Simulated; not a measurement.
System: LaAl, space group P-6m2, 2 atoms in the cell.

```cif
data_structure
_symmetry_space_group_name_H-M 'P 1'
_symmetry_Int_Tables_number 1
_cell_length_a 3.5766
_cell_length_b 3.5766
_cell_length_c 5.1140
_cell_angle_alpha 90.000
_cell_angle_beta 90.000
_cell_angle_gamma 120.000
_cell_volume 56.66
loop_
_atom_site_label
_atom_site_type_symbol
_atom_site_fract_x
_atom_site_fract_y
_atom_site_fract_z
_atom_site_occupancy
La1 La 0.66667 0.33333 0.50000 1
Al1 Al 0.33333 0.66667 0.00000 1
```

Level of theory: DFT PBE, scalar-relativistic, plane waves, PAW, no spin polarisation, 18×18×10 k mesh.

Predict the main features of the band structure and density of states. The path is Γ–M–K–Γ–A–L–H–A|L–M|H–K.

A metal: 2 bands cross the Fermi level along this path. Bands cross the Fermi level on Γ–M, K–Γ, A–L, L–H, H–A, L–M and H–K, and not on M–K and Γ–A. At K the nearest levels lie 0.81 eV below and 0.23 eV above the Fermi level. The density of states at the Fermi level is about 1.7 per eV and cell (mean within 0.25 eV), or 0.84 per atom.

The structure is an invented one, so it need not be a known or stable phase.

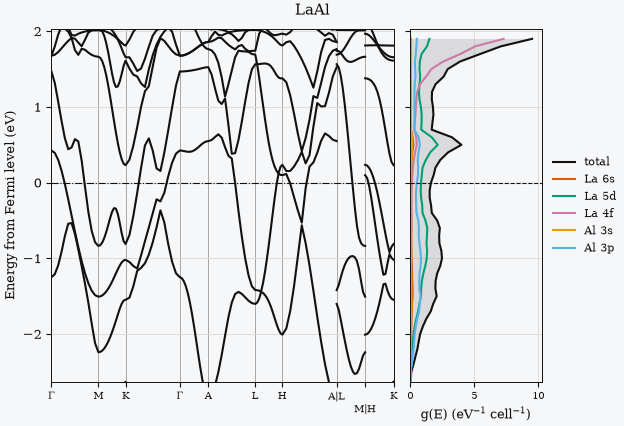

Band structure and density of states. Energies are counted from the Fermi level. The partial curves are projected on Löwdin-orthogonalised atomic shells.

Time and hardware: the PBE single point behind this (2 atoms in its input) took 36 s (wall time) on one thread of Arm Neoverse V2, with a peak memory of 0.47 GiB. The command was `dft run input.yaml --threads 1 --pin off --max-ram 2560MiB --backend cpu --events-out ev --progress --plain --runs-dir out`. The host was shared, and the program was a development build.
